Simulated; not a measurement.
# RbCl: crystal structure

RbCl, cubic, space group Pm3̄m (No. 221); a = 3.785 Å. The picture shows the structure after relaxing cell and atoms with LDA.

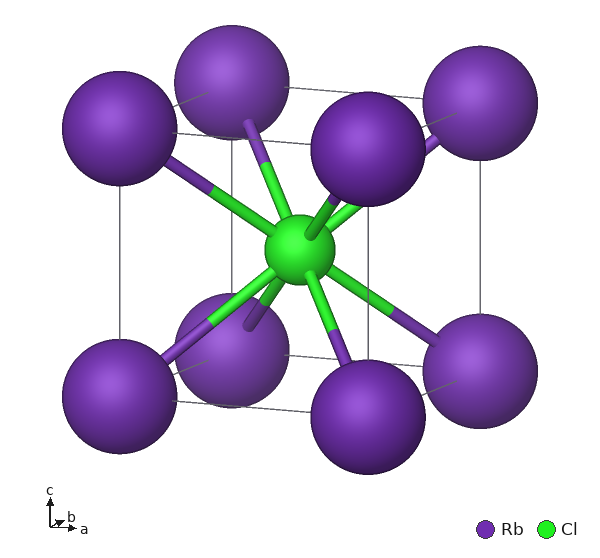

An atom on a face belongs half to this cell, one on an edge a quarter and one at a corner an eighth, since the neighbouring cells share it. That gives:

| element | place | drawn | share of each | atoms |
| --- | --- | --- | --- | --- |
| Rb | at a corner | 8 | 1/8 | 1 |
| Cl | inside | 1 | 1 | 1 |

So the cell holds 1 Rb and 1 Cl, which is one formula unit of RbCl.

Its volume is 54.22 Å³ and the atoms in it weigh 120.92 u, so the density is 120.92 × 1.6605 / 54.22 = 3.70 g/cm³.

RbCl normally takes another structure (Fm3̄m).

Run time: 0.91 s on 4 threads of Arm Neoverse V1, shared host (cell relaxation, LDA, RbCl, 2 atoms, k-mesh 6×6×6, cutoff 420 eV).
